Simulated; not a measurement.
# Surface bands of Ta(111), 11 layers

Aim: the slab bands of Ta(111), 11 layers, with their weight on the outer layers.

Program: an electronic-structure code. Level of theory: plane-wave DFT, PBEsol, built-in PAW, in the first sound run; inputs show where later runs differ. Results are calculated unless marked as measured.

Experimental background.

“Anisotropic work function of elemental crystals” (2019, arxiv:1902.07811) quotes from earlier work for Ta (clean (111) face, a compiled value): work function (clean (111) face, a compiled value) 3.5 eV.

## Step 1: The structure

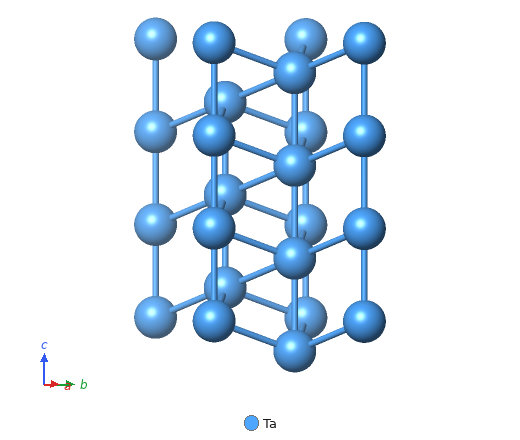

The cell as given, from the side, with the c axis up (tantalum blue). Some periodic images of atoms are drawn too.

The cell holds 11 atoms: 11 Ta. Its edges and angles: a = 4.681 Å, b = 4.681 Å, c = 27.555 Å, α = 90.0°, β = 90.0°, γ = 60.0°. Vacuum lies along c.

## Step 2: Relaxing the slab

The structure is relaxed first, because levels and dipoles at a surface follow the positions of the outer atoms.

The input, input.yaml:

```yaml
crystal:
  lattice:
    - [4.6810468915, 0.0, 0.0]
    - [2.3405234457, 4.0539055243, 0.0]
    - [0.0, 0.0, 27.5551469551]
  atoms:
    - { symbol: Ta, position: [0.6666666667, 0.6666666667, 0.3266177464] }
    - { symbol: Ta, position: [0.0, 0.0, 0.3612941971] }
    - { symbol: Ta, position: [0.3333333333, 0.3333333333, 0.3959706478] }
    - { symbol: Ta, position: [0.6666666667, 0.6666666667, 0.4306470986] }
    - { symbol: Ta, position: [0.0, 0.0, 0.4653235493] }
    - { symbol: Ta, position: [0.3333333333, 0.3333333333, 0.5] }
    - { symbol: Ta, position: [0.6666666667, 0.6666666667, 0.5346764507] }
    - { symbol: Ta, position: [0.0, 0.0, 0.5693529014] }
    - { symbol: Ta, position: [0.3333333333, 0.3333333333, 0.6040293522] }
    - { symbol: Ta, position: [0.6666666667, 0.6666666667, 0.6387058029] }
    - { symbol: Ta, position: [0.0, 0.0, 0.6733822536] }
kpoints:
  mp_grid: { grid: [12, 12, 1] }
hamiltonian:
  xc: pbesol
scf:
  occupations: { method: fermi_dirac, width: 0.1 }
  convergence: { dr2_threshold: 1.0e-08 }
efield:
  axis: 3
  dipole_correction: true
  ramp_position: 0.97
  ramp_width: 0.06
relax:
  f_tol: 0.01
  max_steps: 60
  constraints: [{ sites: [3, 4, 5, 6, 7] }]
output:
  write_potential: true
  write_density: true
  volumetric_format: npy
```

Started as:

```sh
> dft run input.yaml --threads 8 --pin off --max-ram 12288MiB --backend cpu --events-out ev --progress --plain --runs-dir out
```

Numbers of over 12 decimals in the logs are rounded to 6 here.

The log of the run:

```text
Engine: dft, aarch64-unknown-linux-gnu
Pseudopotentials: kind: paw
Pseudopotential: Ta, paw, valence charge 13, recommended cutoff 420 eV (normal), Ta.paw
Functional definition: PBEsol
  exchange = pbesol_x
  correlation = pbesol_c
Crystal: 11 atoms, lattice volume = 522.901 Å³
Basis set: ecut = 420 eV, 10215 PW (Γ), exchange–correlation on 64×64×384 points (8 copies of the dense FFT grid, shifted against one another)
Bands: 86, of which v1, the nominal top of the filled ones, is band 72 counted from 1 (71 counted from 0)
Symmetry: 6 space group operations
k-points: 19 of 144 (time reversal used)
Non-local potential: Ta, projectors of the file, l = 0: 3, l = 1: 2, l = 2: 2, l = 3: 1
PAW form: soft (Blöchl's): semilocal exchange-correlation on the pseudo side does not see the compensation charge
PAW frozen core: Ta, regenerated for the run's functional, and the local potential with it (the file was generated under x = pbe(κ = 0.804, μ = 0.219515), c = pbe(β = 0.066725))
PAW one-centre angular grid: Ta, 590 points (default); XC on 64 Gauss nodes
Initial density: superposition of atomic densities (neutral atoms: chi_scale 0, normalization atom), corrected by the library's trained network
Initial wavefunctions: pseudopotential atomic-orbital guess
Functional: x = pbesol(κ = 0.804, μ = 0.123457), c = pbesol(β = 0.046)
SCF iter   1: F=—  HF=-107863.625762 eV  |F-HF|=—  |Δ(HF+E_count)|=         —  Δρ=5.11e-3  dr2=2.03e0  ethr=1.77e-3  p=0.000 e·Å  D=7.41e-14 V/Å  ΔV_dip=-0.00 eV  dr2_dipole=2.19e-6  V_vac-E_F(+/−)=4.10/4.10 eV  ⟨swp⟩=11.4  Hψ=8094  notcnv=0
efield: sawtooth ramp at fractional position 0.9700 (set: `efield.ramp_position`, or a place that a band, a saddle search or an elastic batch's reference lends), width 0.0600; the density the first Hamiltonian is built on has a dipole p = 0.000 e·Å; the dipole correction subtracts the counter field D = 7.41e-14 V/Å, which shifts the + side's vacuum level by -0.00 eV against the − side's; the planar-averaged density in the ramp window peaks in size at 1.3e-5 e/Å³
preconditioner: auto → LDOS  [metal: Δε(μ)=0.008 eV  Ē_g=3.463 eV  σ=0.100 eV  W_gap=0.02  n_scr=96 (ndim 8)  ℏωp=12.0 eV  f_vac=0.531  D(μ)=14.84/eV (n_scr^D=108)  β→1.0]
SCF iter   2: F=—  HF=-107863.552951 eV  |F-HF|=—  |Δ(HF+E_count)|=   7.28e-2  Δρ=2.02e-3  dr2=8.89e-2  ethr=1.42e-3  p=0.000 e·Å  D=1.15e-5 V/Å  ΔV_dip=-0.00 eV  dr2_dipole=4.48e-10  V_vac-E_F(+/−)=3.60/3.60 eV  ⟨swp⟩=3.2  Hψ=2098  notcnv=0
SCF iter   3: F=—  HF=-107863.552324 eV  |F-HF|=—  |Δ(HF+E_count)|=   6.28e-4  Δρ=6.26e-4  dr2=1.38e-2  ethr=6.21e-5  p=0.000 e·Å  D=1.29e-6 V/Å  ΔV_dip=-0.00 eV  dr2_dipole=4.05e-9  V_vac-E_F(+/−)=3.65/3.65 eV  ⟨swp⟩=2.0  Hψ=2231  notcnv=0
SCF iter   4: F=—  HF=-107863.551668 eV  |F-HF|=—  |Δ(HF+E_count)|=   6.56e-4  Δρ=1.29e-4  dr2=1.90e-4  ethr=9.67e-6  p=-0.000 e·Å  D=-7.19e-6 V/Å  ΔV_dip=0.00 eV  dr2_dipole=6.02e-9  V_vac-E_F(+/−)=3.60/3.60 eV  ⟨swp⟩=2.1  Hψ=2037  notcnv=0
SCF iter   5: F=—  HF=-107863.551732 eV  |F-HF|=—  |Δ(HF+E_count)|=   6.43e-5  Δρ=4.73e-5  dr2=4.01e-5  ethr=1.33e-7  p=0.000 e·Å  D=7.02e-7 V/Å  ΔV_dip=-0.00 eV  dr2_dipole=2.45e-8  V_vac-E_F(+/−)=3.59/3.59 eV  ⟨swp⟩=3.4  Hψ=3106  notcnv=0
SCF iter   6: F=—  HF=-107863.551731 eV  |F-HF|=—  |Δ(HF+E_count)|=   1.52e-6  Δρ=2.03e-5  dr2=5.91e-6  ethr=2.80e-8  p=-0.000 e·Å  D=-1.50e-6 V/Å  ΔV_dip=0.00 eV  dr2_dipole=2.65e-9  V_vac-E_F(+/−)=3.58/3.58 eV  ⟨swp⟩=2.4  Hψ=2798  notcnv=0
SCF iter   7: F=—  HF=-107863.552330 eV  |F-HF|=—  |Δ(HF+E_count)|=   5.99e-4  Δρ=4.58e-6  dr2=3.29e-7  ethr=4.13e-9  p=-0.000 e·Å  D=-2.01e-7 V/Å  ΔV_dip=0.00 eV  dr2_dipole=2.09e-10  V_vac-E_F(+/−)=3.57/3.57 eV  ⟨swp⟩=2.1  Hψ=2712  notcnv=0
SCF iter   8: F=—  HF=-107863.552330 eV  |F-HF|=—  |Δ(HF+E_count)|=   1.59e-7  Δρ=1.47e-6  dr2=2.33e-8  ethr=2.30e-10  p=-0.000 e·Å  D=-9.94e-8 V/Å  ΔV_dip=0.00 eV  dr2_dipole=2.62e-14  V_vac-E_F(+/−)=3.57/3.57 eV  ⟨swp⟩=2.4  Hψ=2507  notcnv=0
SCF iter   9: F=-107863.552330 eV  HF=-107863.552330 eV  |F-HF|=4.10e-9  |Δ(HF+E_count)|=   1.90e-8  Δρ=4.05e-7  dr2=1.48e-9  ethr=6.99e-12  p=-0.000 e·Å  D=-9.91e-8 V/Å  ΔV_dip=0.00 eV  dr2_dipole=8.10e-12  V_vac-E_F(+/−)=3.57/3.57 eV  ⟨swp⟩=11.0  Hψ=11833  notcnv=0
SCF 1 converged in 9 iterations: F = -107863.552330 eV  dr2 = 1.48e-9
  greatest PAW one-centre occupation: 1.000 electrons in one spin orbital (limit 2), on the Ta atom at site 1 (counted from 0), in its partial waves of l = 0
relax step   1: F+E_penalty+E_count = -107863.55233048 eV  Δ(F+E_penalty+E_count) = +0.000e0 eV  max|allowed force component| = 2.336e0 eV/Å  Δτ_max = 0.0000 Å  (9 SCF iters, accepted)
Initial density: handed on by an earlier stage of this run
Initial wavefunctions: those handed on with the density
iter 1 solved again at ethr=6.59e-4 eV; its pass at ethr=3.10e-3 eV (dr2=9.42e-1 eV) is discarded
SCF iter   1: F=—  HF=-107864.525968 eV  |F-HF|=—  |Δ(HF+E_count)|=         —  Δρ=9.15e-3  dr2=9.84e-1  ethr=6.59e-4  p=-0.000 e·Å  D=-9.90e-8 V/Å  ΔV_dip=0.00 eV  dr2_dipole=1.81e-10  V_vac-E_F(+/−)=3.62/3.62 eV  ⟨swp⟩=1.5  Hψ=5760  notcnv=0
efield: sawtooth ramp at fractional position 0.9700 (set: `efield.ramp_position`, or a place that a band, a saddle search or an elastic batch's reference lends), width 0.0600; the density the first Hamiltonian is built on has a dipole p = -0.000 e·Å; the dipole correction subtracts the counter field D = -9.90e-8 V/Å, which shifts the + side's vacuum level by +0.00 eV against the − side's; the planar-averaged density in the ramp window peaks in size at 1.1e-6 e/Å³
preconditioner: auto → LDOS  [metal: Δε(μ)=0.004 eV  Ē_g=3.593 eV  σ=0.100 eV  W_gap=0.01  n_scr=96 (ndim 8)  ℏωp=12.0 eV  f_vac=0.547  D(μ)=14.06/eV (n_scr^D=96)  β→1.0]
SCF iter   2: F=—  HF=-107864.442039 eV  |F-HF|=—  |Δ(HF+E_count)|=   8.39e-2  Δρ=4.33e-3  dr2=3.17e-1  ethr=6.59e-4  p=0.000 e·Å  D=3.55e-5 V/Å  ΔV_dip=-0.00 eV  dr2_dipole=5.10e-9  V_vac-E_F(+/−)=3.58/3.58 eV  ⟨swp⟩=4.9  Hψ=4036  notcnv=0
SCF iter   3: F=—  HF=-107864.394927 eV  |F-HF|=—  |Δ(HF+E_count)|=   4.71e-2  Δρ=1.22e-3  dr2=1.84e-2  ethr=2.22e-4  p=-0.000 e·Å  D=-1.04e-5 V/Å  ΔV_dip=0.00 eV  dr2_dipole=7.09e-7  V_vac-E_F(+/−)=3.69/3.69 eV  ⟨swp⟩=2.4  Hψ=2924  notcnv=0
SCF iter   4: F=—  HF=-107864.393532 eV  |F-HF|=—  |Δ(HF+E_count)|=   1.40e-3  Δρ=3.63e-4  dr2=2.24e-3  ethr=1.29e-5  p=0.000 e·Å  D=1.61e-5 V/Å  ΔV_dip=-0.00 eV  dr2_dipole=5.81e-7  V_vac-E_F(+/−)=3.73/3.73 eV  ⟨swp⟩=2.1  Hψ=2981  notcnv=0
[...]
SCF iter   9: F=—  HF=-107864.486771 eV  |F-HF|=—  |Δ(HF+E_count)|=   7.95e-8  Δρ=9.12e-7  dr2=1.05e-8  ethr=6.99e-12  p=-0.000 e·Å  D=-1.09e-7 V/Å  ΔV_dip=0.00 eV  dr2_dipole=4.14e-11  V_vac-E_F(+/−)=3.96/3.96 eV  ⟨swp⟩=11.3  Hψ=13114  notcnv=0
SCF iter  10: F=-107864.486771 eV  HF=-107864.486771 eV  |F-HF|=3.03e-9  |Δ(HF+E_count)|=   1.04e-8  Δρ=3.98e-7  dr2=2.52e-9  ethr=6.99e-12  p=0.000 e·Å  D=2.79e-7 V/Å  ΔV_dip=-0.00 eV  dr2_dipole=1.99e-11  V_vac-E_F(+/−)=3.96/3.96 eV  ⟨swp⟩=10.3  Hψ=11371  notcnv=0
SCF 3 converged in 10 iterations: F = -107864.486771 eV  dr2 = 2.52e-9
relax step   3: F+E_penalty+E_count = -107864.48677117 eV  Δ(F+E_penalty+E_count) = -9.215e-2 eV  max|allowed force component| = 5.640e-1 eV/Å  Δτ_max = 0.1439 Å  (10 SCF iters, accepted)
[...]
relax step   4: F+E_penalty+E_count = -107864.51362176 eV  Δ(F+E_penalty+E_count) = -2.685e-2 eV  max|allowed force component| = 6.836e-2 eV/Å  Δτ_max = 0.0377 Å  (8 SCF iters, accepted)
[...]
relax step   5: F+E_penalty+E_count = -107864.51439601 eV  Δ(F+E_penalty+E_count) = -7.742e-4 eV  max|allowed force component| = 1.593e-2 eV/Å  Δτ_max = 0.0118 Å  (8 SCF iters, accepted)
SCF iter   1: F=—  HF=-107864.513892 eV  |F-HF|=—  |Δ(HF+E_count)|=         —  Δρ=1.21e-4  dr2=5.81e-4  ethr=5.48e-6  p=-0.000 e·Å  D=-2.34e-9 V/Å  ΔV_dip=0.00 eV  dr2_dipole=3.33e-13  V_vac-E_F(+/−)=3.89/3.89 eV  ⟨swp⟩=1.4  Hψ=2056  notcnv=0
efield: sawtooth ramp at fractional position 0.9700 (set: `efield.ramp_position`, or a place that a band, a saddle search or an elastic batch's reference lends), width 0.0600; the density the first Hamiltonian is built on has a dipole p = -0.000 e·Å; the dipole correction subtracts the counter field D = -2.34e-9 V/Å, which shifts the + side's vacuum level by +0.00 eV against the − side's; the planar-averaged density in the ramp window peaks in size at 1.1e-6 e/Å³
preconditioner: auto → LDOS  [metal: Δε(μ)=0.005 eV  Ē_g=3.645 eV  σ=0.100 eV  W_gap=0.01  n_scr=96 (ndim 8)  ℏωp=12.0 eV  f_vac=0.550  D(μ)=13.30/eV (n_scr^D=96)  β→1.0]
SCF iter   2: F=—  HF=-107864.513867 eV  |F-HF|=—  |Δ(HF+E_count)|=   2.50e-5  Δρ=4.74e-5  dr2=3.31e-5  ethr=4.07e-7  p=-0.000 e·Å  D=-2.81e-7 V/Å  ΔV_dip=0.00 eV  dr2_dipole=2.48e-9  V_vac-E_F(+/−)=3.89/3.89 eV  ⟨swp⟩=2.0  Hψ=2199  notcnv=0
SCF iter   3: F=—  HF=-107864.513857 eV  |F-HF|=—  |Δ(HF+E_count)|=   1.01e-5  Δρ=2.13e-5  dr2=8.25e-6  ethr=2.31e-8  p=0.000 e·Å  D=4.56e-7 V/Å  ΔV_dip=-0.00 eV  dr2_dipole=1.44e-9  V_vac-E_F(+/−)=3.89/3.89 eV  ⟨swp⟩=2.9  Hψ=3423  notcnv=0
SCF iter   4: F=—  HF=-107864.514452 eV  |F-HF|=—  |Δ(HF+E_count)|=   5.95e-4  Δρ=5.13e-6  dr2=5.85e-7  ethr=5.77e-9  p=0.000 e·Å  D=1.12e-7 V/Å  ΔV_dip=-0.00 eV  dr2_dipole=2.88e-11  V_vac-E_F(+/−)=3.89/3.89 eV  ⟨swp⟩=2.5  Hψ=2696  notcnv=0
SCF iter   5: F=—  HF=-107864.514452 eV  |F-HF|=—  |Δ(HF+E_count)|=   2.07e-7  Δρ=1.39e-6  dr2=1.99e-8  ethr=4.09e-10  p=0.000 e·Å  D=2.95e-8 V/Å  ΔV_dip=-0.00 eV  dr2_dipole=1.20e-13  V_vac-E_F(+/−)=3.89/3.89 eV  ⟨swp⟩=2.2  Hψ=2424  notcnv=0
SCF iter   6: F=-107864.514452 eV  HF=-107864.514452 eV  |F-HF|=2.21e-9  |Δ(HF+E_count)|=   2.82e-8  Δρ=3.97e-7  dr2=3.88e-9  ethr=6.99e-12  p=-0.000 e·Å  D=-7.42e-9 V/Å  ΔV_dip=0.00 eV  dr2_dipole=1.02e-12  V_vac-E_F(+/−)=3.89/3.89 eV  ⟨swp⟩=10.8  Hψ=12063  notcnv=0
SCF 6 converged in 6 iterations: F = -107864.514452 eV  dr2 = 3.88e-9
relax step   6: F+E_penalty+E_count = -107864.51445246 eV  Δ(F+E_penalty+E_count) = -5.646e-5 eV  max|allowed force component| = 9.607e-4 eV/Å  Δτ_max = 0.0020 Å  (6 SCF iters, accepted)
NSCF: frozen V_eff on 19 k-points
the band table was solved once a step of the walk had ended and its energy, with any forces and stress, was formed, with the checks that follow a solve (7723 applications of the Hamiltonian). They found nothing against the state; the energy, forces and stress were not computed again (output.eigenvalues in the input reference)
WARN: The output density's exchange-correlation potential varies sharply where the density is thin. Do not read a vacuum level from v_tot or v_xc, or from such a field of the output density. On a cell that repeats whose density bears no net charge and no dipole along the vacuum's axis use v_es (v_loc + v_h of the components); under efield.dipole_correction with no amplitude use v_es + v_field, which holds any externa [...]
SCF converged after 6 iterations
Free energy (F): -107864.514452 eV
Harris-Foulkes:  -107864.514452 eV  (|F-HF|=2.21e-9)
Internal energy: -107864.072362 eV  (E = F + TS)
E sigma→0 (E₀):  -107864.293407 eV
Entropy (-TS):   -0.442090 eV (-40.190 meV/atom)
Fermi energy:    4.699805 eV
Dipole field:    D = 0.000001 V/Å  (p = 0.000002 e·Å, saw-weighted, corrected)
Work function:   Φ+ = 3.8940 eV   Φ− = 3.8940 eV
Levels:          The Fermi level and band energies are counted from a zero that moves with the ramp; work functions are not
--- Per-component energies (eV) ---
  E_band       = -3141.331604
  E_kinetic    = 4018.946348
  E_local      = -183434.798630  (includes V_loc(G=0)·N_el)
  E_nonlocal   = 198.300170
  E_hartree    = 89786.429100
  E_xc         = -2378.053059
  E_vxc        = -2230.513295  (∫ρ·V_xc dr)
  E_paw        = -90998.012501  (= ΣΔE_a)
  E_vpaw       = -1266.152460  (= ΣTr[D̂ρ^β])
  E_aug_tail   = 0.001512  (compensation charges beyond the density's cutoff)
  E_efield     = 0.000000  (sawtooth field / dipole correction)
  E_vefield    = -0.000000  (∫n·V_field dr)
  E_ewald      = 74940.764585
  E_core_change = 2.350111  (= ΣΔE_core)
  E_smearing   = -0.442090  (= −TS)
  E_closure    = -0.000000  (closes the sum)
  Σ components = -107864.514452   (vs F -107864.514452, Δ=0.00e0)
--- Forces (eV/Å), atoms counted from 1 ---
  atom   1  Ta    -0.00000000     0.00000000     0.00096072
  atom   2  Ta     0.00000000    -0.00000000    -0.00083884
  atom   3  Ta     0.00000000    -0.00000000     0.00034141
  atom   4  Ta    -0.00000000     0.00000000     0.82381751
  atom   5  Ta     0.00000000     0.00000000     0.01940349
  atom   6  Ta     0.00000000    -0.00000000     0.00000084
  atom   7  Ta     0.00000000    -0.00000000    -0.01940186
  atom   8  Ta     0.00000000    -0.00000000    -0.82381992
  atom   9  Ta    -0.00000000     0.00000000    -0.00034550
  atom  10  Ta    -0.00000000     0.00000000     0.00083929
  atom  11  Ta     0.00000000    -0.00000000    -0.00095795
  max |Σ_I F_I| component: 8.11e-7 eV/Å
--- Band table (eV; the first three rows and the last of 19) ---
  k-point 0: bands = [... 68 lower, 4.2438, 4.2438, 4.2465, 4.6112, 4.7409, 4.9230, 4.9230, 5.2359, ... 10 higher]
  k-point 1: bands = [... 68 lower, 4.2825, 4.2997, 4.3675, 4.7014, 4.7839, 4.9226, 4.9956, 5.2195, ... 10 higher]
  k-point 2: bands = [... 68 lower, 4.4461, 4.4518, 4.4951, 4.7645, 4.9527, 4.9930, 5.1669, 5.1856, ... 10 higher]
  k-point 18: bands = [... 68 lower, 4.3288, 4.4758, 4.4758, 4.7448, 4.7448, 4.8138, 4.8585, 4.9300, ... 10 higher]
--- Relaxed structure (6 steps of the walk, 6 accepted, 0 SCFs on fresh bases) ---
  F+E_penalty+E_count = -107864.51445246 eV   max|allowed force component| = 9.607e-4 eV/Å
  atoms:
    - { symbol: Ta, position: [0.666667, 0.666667, 0.337476] }
    - { symbol: Ta, position: [0, 0, 0.365389] }
    - { symbol: Ta, position: [0.333333, 0.333333, 0.393476] }
    - { symbol: Ta, position: [0.666667, 0.666667, 0.430647] }
    - { symbol: Ta, position: [0.0, 0.0, 0.465324] }
    - { symbol: Ta, position: [0.333333, 0.333333, 0.500000] }
    - { symbol: Ta, position: [0.666667, 0.666667, 0.534676] }
    - { symbol: Ta, position: [0.0, 0.0, 0.569353] }
    - { symbol: Ta, position: [0.333333, 0.333333, 0.606524] }
    - { symbol: Ta, position: [0.666667, 0.666667, 0.634611] }
    - { symbol: Ta, position: [0, 0, 0.662524] }
```

Wall time 2.3 min (8 threads of Arm Neoverse N1, shared host); peak memory 2.1 GiB; 18 min of CPU time.

The steps of the relaxation:

| step | energy less that of the first step (eV) | largest force component (eV/Å) |
| --- | --- | --- |
| 1 | 0.0000 | 2.3359 |
| 2 | -0.8423 | 0.9747 |
| 3 | -0.9344 | 0.5640 |
| 4 | -0.9613 | 0.0684 |
| 5 | -0.9621 | 0.0159 |
| 6 | -0.9621 | 0.0010 |

The run keeps the 6 symmetry operations that it works with, so distortions that break them were not tested.

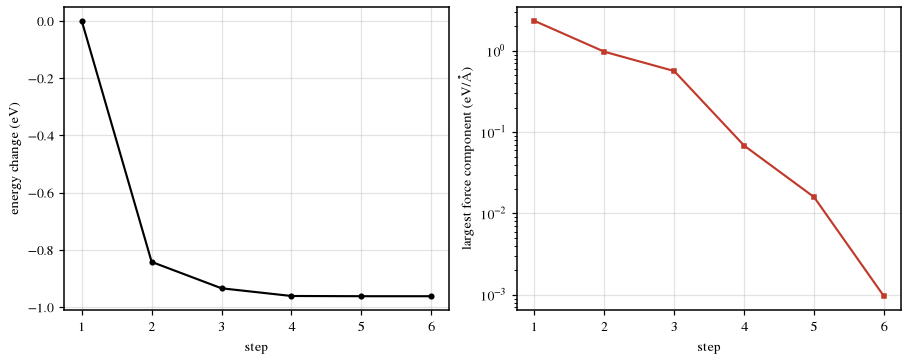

Energy and largest force along the relaxation.

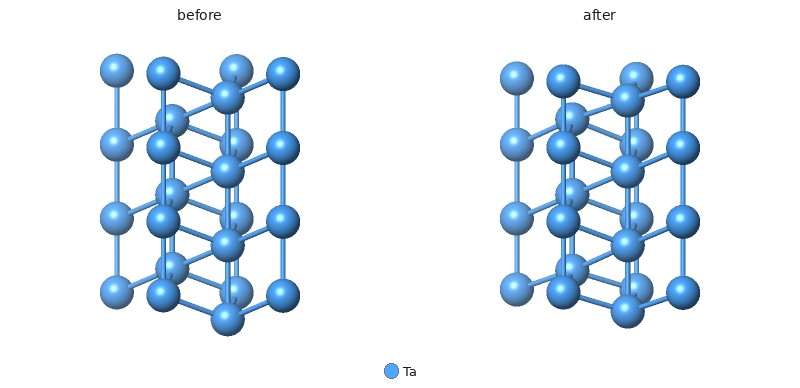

The structure before and after the relaxation, drawn at the same scale.

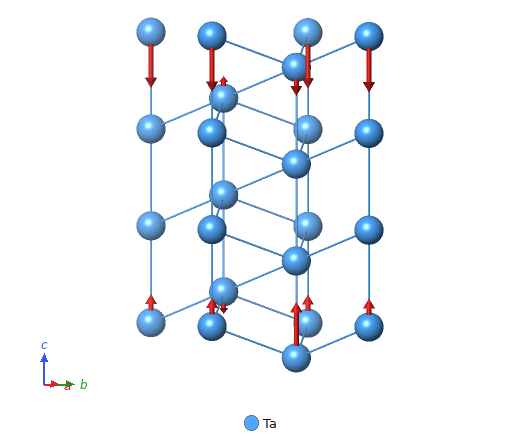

Displacements in the relaxation, exaggerated; the longest in the cell stands for 0.30 Å. Some periodic images of atoms are drawn too.

The atoms that moved most (Å):

| atom | dx | dy | dz | length |
| --- | --- | --- | --- | --- |
| Ta11 | 0.000 | 0.000 | -0.299 | 0.299 |
| Ta1 | 0.000 | 0.000 | 0.299 | 0.299 |
| Ta2 | 0.000 | 0.000 | 0.113 | 0.113 |
| Ta10 | 0.000 | 0.000 | -0.113 | 0.113 |
| Ta9 | 0.000 | 0.000 | 0.069 | 0.069 |
| Ta3 | 0.000 | 0.000 | -0.069 | 0.069 |

Numbers from this step:

```yaml
energy_at_zero_smearing: -107864.2934 eV
work_function_upper_face: 3.894 eV
```

The relaxation took 6 steps and lowered the energy by 0.96 eV; the largest force on the free atoms ends at 9.6e-4 eV/Å.

The work function of the upper face is 3.89 eV.

(Continued in part 2 of 3.)

[Logs are printed without paths, hosts, clocks, repeated set-up lines and the standing remarks that a program may print on its own settings, such as how far it seeks lower states.]

[Hosts, paths, dates, database ids (printed as entryN), source tags and the programs' standing remarks are cut or masked in the printed files.]

[Maps of the electrostatic potential energy from the program leave out the sawtooth potential of an applied field or a dipole correction, so their vacuum need not be flat; planar profiles and work functions include it.]
